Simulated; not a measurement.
# Mo(CO)6 (C6MoO6): a spread of methods and bases

How do the results and run time of Mo(CO)6 (C6MoO6) respond when the settings are drawn wide?

Computed with an electronic-structure code, Gaussian basis. Level: the settings change from run to run.

2 further runs of the same task are left out: 2 set aside as unsound or not needed.

## Step 1: The geometry

The geometry comes from an earlier relaxation with PBE-D4/def2-SVP; it is a stationary point, not always the lowest conformer. Mo takes a core potential in def2 sets; no spin-orbit term is included.

13 atoms, charge 0, spin multiplicity 1.

Atoms are counted from 1 here; the program's logs count them from 0.

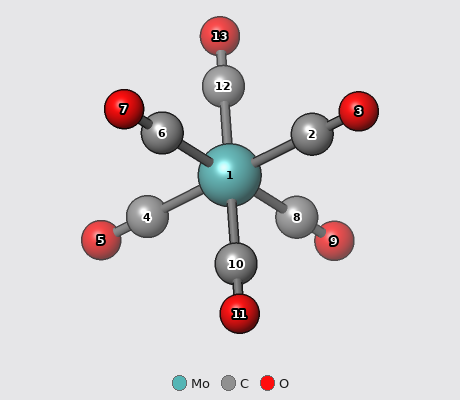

The geometry (molybdenum teal, carbon grey, oxygen red); atoms are numbered from 1 in the order of the file.

## Step 2: SPW92/def2-TZVPP

Set apart from the defaults: charge -1, multiplicity 2.

Input file in.yaml:

```yaml
crystal:
  periodic: [false, false, false]
  atoms:
    - {symbol: Mo, position_ang: [0.000892, 0.000230, 0.000736]}
    - {symbol: C, position_ang: [-0.012264, -0.000311, 2.057538]}
    - {symbol: O, position_ang: [-0.024045, 0.001874, 3.214624]}
    - {symbol: C, position_ang: [0.007780, 0.007619, -2.055808]}
    - {symbol: O, position_ang: [0.009276, 0.015424, -3.212945]}
    - {symbol: C, position_ang: [2.057754, 0.005863, 0.005759]}
    - {symbol: O, position_ang: [3.214902, 0.005373, 0.003627]}
    - {symbol: C, position_ang: [-2.055563, -0.013167, -0.012111]}
    - {symbol: O, position_ang: [-3.212635, -0.023778, -0.022208]}
    - {symbol: C, position_ang: [-0.007498, 2.056908, 0.006829]}
    - {symbol: O, position_ang: [-0.012111, 3.214042, 0.011728]}
    - {symbol: C, position_ang: [0.012641, -2.056473, 0.000103]}
    - {symbol: O, position_ang: [0.020880, -3.213593, 0.002108]}
basis:
  gaussian: {orbitals: def2-TZVPP}
total_charge: -1
magnetization: {spin_polarized: true, initial_magnetization: 1}
hamiltonian: {xc: {name: SPW92}}
scf: {omitted_lower_state_checks: [starts]}
```

Launch:

```sh
dft run in.yaml --threads 4 --pin off --events-out ev --progress --plain --max-ram 9574MiB
```

The log of the run:

```text
Functional definition: SPW92
  name "SPW92"
  cite "Dirac, Proc. Camb. Phil. Soc. 26, 376 (1930) doi:10.1017/S0305004100016108"
  cite "Slater, Phys. Rev. 81, 385 (1951) doi:10.1103/PhysRev.81.385"
  cite "Perdew & Wang, Phys. Rev. B 45, 13244 (1992) doi:10.1103/PhysRevB.45.13244"
  exchange = slater_x
  correlation = pw_c
these checks for a lower state are left out or cut short: starts
2285 factors; their error is unknown
mean field evaluation 1: about -20218.4671 eV, gradient 4.9e1 eV
mean field evaluation 2: about -20206.2733 eV, gradient 7.7e1 eV
mean field evaluation 4: about -20226.5561 eV, gradient 1.2e1 eV
mean field evaluation 8: about -20227.0845 eV, gradient 4.5e0 eV
mean field evaluation 16: about -20227.2271 eV, gradient 2.2e-1 eV
mean field evaluation 32: about -20227.2311 eV, gradient 3.3e-4 eV
mean field -20227.23111125 eV, -743.3370328288 hartree, gradient 3.6e-6 eV, S^2 0.751571; 0 other end points of the search recorded, 0 dependent functions left out
reference -20227.23117251 eV, -743.3370350802 hartree; 50, 49 occupied and 378, 379 virtual orbitals, 2285 factors
Total energy: -20227.23117251 eV, -743.3370350802 hartree
Checks for a lower state left out: starts
```

Wall time 41 s (4 threads of Arm Neoverse V1, shared host); peak memory 2.5 GiB.

⟨S²⟩ 0.752.

## Step 3: PBE0/def2-mTZVPP

Set apart from the defaults: charge +1, multiplicity 2, atoms shaken by 0.03 Å, D3(BJ) dispersion.

Input file in.yaml:

```yaml
crystal:
  periodic: [false, false, false]
  atoms:
    - {symbol: Mo, position_ang: [-0.013104, -0.019787, -0.003301]}
    - {symbol: C, position_ang: [-0.008385, 0.029318, 2.057963]}
    - {symbol: O, position_ang: [-0.022610, -0.032886, 3.241620]}
    - {symbol: C, position_ang: [0.033072, 0.026609, -2.033873]}
    - {symbol: O, position_ang: [-0.016177, 0.001432, -3.192059]}
    - {symbol: C, position_ang: [2.061635, 0.014072, 0.009147]}
    - {symbol: O, position_ang: [3.285961, -0.013590, 0.024358]}
    - {symbol: C, position_ang: [-2.072465, -0.045122, -0.019703]}
    - {symbol: O, position_ang: [-3.213068, -0.049024, -0.034602]}
    - {symbol: C, position_ang: [-0.012469, 2.056847, 0.032455]}
    - {symbol: O, position_ang: [0.037347, 3.187728, 0.010696]}
    - {symbol: C, position_ang: [0.020820, -2.028988, -0.033161]}
    - {symbol: O, position_ang: [0.038071, -3.231044, -0.011911]}
basis:
  gaussian: {orbitals: def2-mTZVPP}
total_charge: 1
magnetization: {spin_polarized: true, initial_magnetization: 1}
hamiltonian: {xc: {name: PBE0}, dispersion: d3bj}
scf: {omitted_lower_state_checks: [starts]}
output: {forces: true}
```

The command is unchanged.

The log of the run (excerpt; [...] marks lines left out):

```text
Functional definition: PBE0
  name "PBE0"
  cite "Adamo & Barone, J. Chem. Phys. 110, 6158 (1999) doi:10.1063/1.478522"
  cite "Perdew, Burke & Ernzerhof, Phys. Rev. Lett. 77, 3865 (1996) doi:10.1103/PhysRevLett.77.3865"
  parent pbe
[...]
2388 factors; their error is unknown
[...]
mean field -20339.71888105 eV, -747.4708821221 hartree, gradient 2.2e-6 eV, S^2 0.756113; 0 other end points of the search recorded, 0 dependent functions left out
[...]
reference -20339.71892308 eV, -747.4708836666 hartree; 49, 48 occupied and 242, 243 virtual orbitals, 2388 factors
Total energy: -20340.22286057 eV, -747.4894030278 hartree
Atom 0 at    -0.013104    -0.019787    -0.003301 Å, force     0.957414     1.185441     0.573963 eV/Å
Atom 1 at    -0.008385     0.029318     2.057963 Å, force    -0.466476    -0.683512     6.794711 eV/Å
[...]
Atom 4 at    -0.016177     0.001432    -3.192059 Å, force     0.312088     0.263347     3.645974 eV/Å
Atom 5 at     2.061635     0.014072     0.009147 Å, force     9.418830    -0.204819    -0.019784 eV/Å
Atom 6 at     3.285961    -0.013590     0.024358 Å, force    -8.973718     0.250878    -0.104236 eV/Å
Atom 7 at    -2.072465    -0.045122    -0.019703 Å, force    -2.889307    -0.198307     0.075931 eV/Å
Atom 8 at    -3.213068    -0.049024    -0.034602 Å, force     1.898789     0.012320     0.021431 eV/Å
Atom 9 at    -0.012469     2.056847     0.032455 Å, force     0.226989     1.722985     0.048134 eV/Å
Atom 10 at     0.037347     3.187728     0.010696 Å, force    -0.110530    -0.912162     0.073564 eV/Å
Atom 11 at     0.020820    -2.028988    -0.033161 Å, force    -0.089979    -8.373680    -0.005119 eV/Å
Atom 12 at     0.038071    -3.231044    -0.011911 Å, force    -0.069553     7.134336    -0.166989 eV/Å
Dipole moment:    -0.096209     0.201869    -0.019045 e Å
Checks for a lower state left out: starts
```

Run time: 1.7 min. Hardware: 4 threads of Arm Neoverse V1, shared host; peak memory 2.7 GiB.

Largest force 9.421 eV/Å, ⟨S²⟩ 0.756.

## Step 4: CAM-B3LYP/def2-SVP

This run has charge -1, multiplicity 2, D4 dispersion.

Input file in.yaml:

```yaml
crystal:
  periodic: [false, false, false]
  atoms:
    - {symbol: Mo, position_ang: [0.000892, 0.000230, 0.000736]}
    - {symbol: C, position_ang: [-0.012264, -0.000311, 2.057538]}
    - {symbol: O, position_ang: [-0.024045, 0.001874, 3.214624]}
    - {symbol: C, position_ang: [0.007780, 0.007619, -2.055808]}
    - {symbol: O, position_ang: [0.009276, 0.015424, -3.212945]}
    - {symbol: C, position_ang: [2.057754, 0.005863, 0.005759]}
    - {symbol: O, position_ang: [3.214902, 0.005373, 0.003627]}
    - {symbol: C, position_ang: [-2.055563, -0.013167, -0.012111]}
    - {symbol: O, position_ang: [-3.212635, -0.023778, -0.022208]}
    - {symbol: C, position_ang: [-0.007498, 2.056908, 0.006829]}
    - {symbol: O, position_ang: [-0.012111, 3.214042, 0.011728]}
    - {symbol: C, position_ang: [0.012641, -2.056473, 0.000103]}
    - {symbol: O, position_ang: [0.020880, -3.213593, 0.002108]}
basis:
  gaussian: {orbitals: def2-SVP}
total_charge: -1
magnetization: {spin_polarized: true, initial_magnetization: 1}
hamiltonian: {xc: {name: CAM-B3LYP}, dispersion: d4}
scf: {omitted_lower_state_checks: [starts]}
output: {forces: true}
```

Launched as before.

The log of the run (excerpt; [...] marks lines left out):

```text
Functional definition: CAM-B3LYP
  name "CAM-B3LYP"
  cite "Yanai, Tew & Handy, Chem. Phys. Lett. 393, 51 (2004) doi:10.1016/j.cplett.2004.06.011"
  cite "Iikura, Tsuneda, Yanai & Hirao, J. Chem. Phys. 115, 3540 (2001) doi:10.1063/1.1383587"
  cite "Becke, Phys. Rev. A 38, 3098 (1988) doi:10.1103/PhysRevA.38.3098"
  cite "Lee, Yang & Parr, Phys. Rev. B 37, 785 (1988) doi:10.1103/PhysRevB.37.785"
  cite "Vosko, Wilk & Nusair, Can. J. Phys. 58, 1200 (1980) doi:10.1139/p80-159"
[...]
  # Exact exchange under (alpha + beta erf(omega r))/r, Becke's under what is left of 1/r.
[...]
1959 factors; integrals over basis functions are off by at most 1.3e-3 eV
440 factors; integrals over basis functions are off by at most 4.9e-6 eV
[...]
mean field -20340.11320218 eV, -747.4853731562 hartree, gradient 1.5e-8 eV, S^2 0.769022; 0 other end points of the search recorded, 0 dependent functions left out
[...]
Atom 4 at     0.009276     0.015424    -3.212945 Å, force     0.128442    -0.117535     0.102009 eV/Å
Atom 5 at     2.057754     0.005863     0.005759 Å, force     0.200401     0.118242     0.121475 eV/Å
Atom 6 at     3.214902     0.005373     0.003627 Å, force    -0.146263    -0.118831    -0.122651 eV/Å
Atom 7 at    -2.055563    -0.013167    -0.012111 Å, force    -0.204343    -0.123548    -0.127076 eV/Å
Atom 8 at    -3.212635    -0.023778    -0.022208 Å, force     0.168397     0.124742     0.130237 eV/Å
Atom 9 at    -0.007498     2.056908     0.006829 Å, force     0.119181     0.077023    -0.112389 eV/Å
Atom 10 at    -0.012111     3.214042     0.011728 Å, force    -0.121034    -0.048769     0.112463 eV/Å
Atom 11 at     0.012641    -2.056473     0.000103 Å, force    -0.117659    -0.076870     0.115998 eV/Å
Atom 12 at     0.020880    -3.213593     0.002108 Å, force     0.119751     0.050950    -0.115787 eV/Å
Dipole moment:    -0.002787    -0.000412    -0.002369 e Å
Checks for a lower state left out: starts
```

Wall time 93 s (4 threads of Arm Neoverse V1, shared host); peak memory 1.4 GiB.

Largest force 0.270 eV/Å, ⟨S²⟩ 0.769.

## Step 5: The runs in one table

| level | charge | multiplicity | geometry | functions | energy (eV) | time |
| --- | --- | --- | --- | --- | --- | --- |
| SPW92/def2-TZVPP | -1 | 2 | relaxed | 428 | -20227.231 | 41 s |
| PBE0/def2-mTZVPP | 1 | 2 | shaken | 291 | -20340.223 | 1.7 min |
| CAM-B3LYP/def2-SVP | -1 | 2 | relaxed | 199 | -20340.614 | 93 s |

## Step 6: Outcome

| quantity | value |
| --- | --- |
| runs | 3 |
| quickest | SPW92/def2-TZVPP, 41 s |
| slowest | PBE0/def2-mTZVPP, 1.7 min |

What this shows: The runs differ in state or geometry as well as level, so their energies can't be set against each other. PBE0/def2-mTZVPP took 2 times as long as SPW92/def2-TZVPP. The jobs differ in tasks and options as well as level.
